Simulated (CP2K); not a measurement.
System: TiAs, space group P6_3/mmc (No. 194).

Starting cell:
```
CELL_PARAMETERS angstrom
3.68019 0.00000 0.00000
-1.84009 3.18714 0.00000
0.00000 0.00000 6.02367
ATOMIC_POSITIONS crystal
As 0.33333 0.66667 0.25000
As 0.66667 0.33333 0.75000
Ti 0.00000 0.00000 0.00000
Ti 0.00000 0.00000 0.50000
```

Calculation (CP2K 2026.2): DFT in Gaussian orbitals with a plane-wave density, no spin polarisation; energies at scaled volumes of the given cell, shape and fractions fixed, counted from the fit's minimum, third-order Birch-Murnaghan fit. Level: PBEsol.

k mesh 8×8×5; occupations Fermi–Dirac; smearing width 0.05 eV; potentials GTH PBE with UZH TZVP basis; density cutoff 6123 eV; program settings ngrids 5, basis sets As TZVP-MOLOPT-PBE-GTH-q5, basis sets Ti TZVP-MOLOPT-PBE-GTH-q12, cutoff ry 450 Ry, rel cutoff ry 60 Ry.

Describe the result: the energy and pressure against volume. The volume takes the values 16.60, 16.96, 17.31, 17.66, 18.02, 18.37, 18.72 Å³/atom.

A third-order Birch–Murnaghan fit gives V0 = 17.46 Å³/atom, B0 = 126 GPa and B′ = 4.2. The energy is 17.93 meV/atom at volume 16.60 Å³/atom and 32.09 meV/atom at 18.72 Å³/atom; the lowest computed point is at volume 17.31 Å³/atom (0.46 meV/atom). The pressure falls from 7.02 GPa at volume 16.60 Å³/atom to −7.63 GPa at 18.72 Å³/atom, and changes sign near 17.46 Å³/atom.

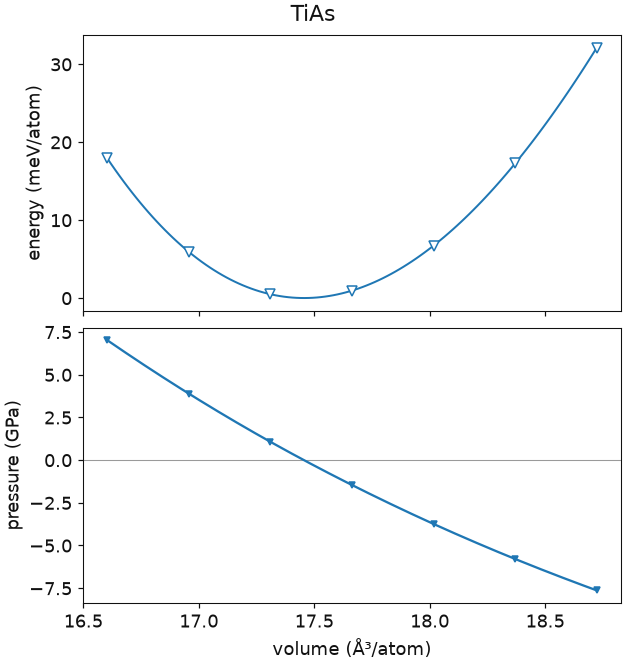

Caveats: shape and atomic fractions are frozen while scaling, which makes layered, chain and framework solids too stiff.

Run time: the PBEsol equation of state behind this (4 atoms in its input) took 3 min of wall time on 3 threads of Arm Neoverse V2. The host was shared with other jobs, which can slow a run.
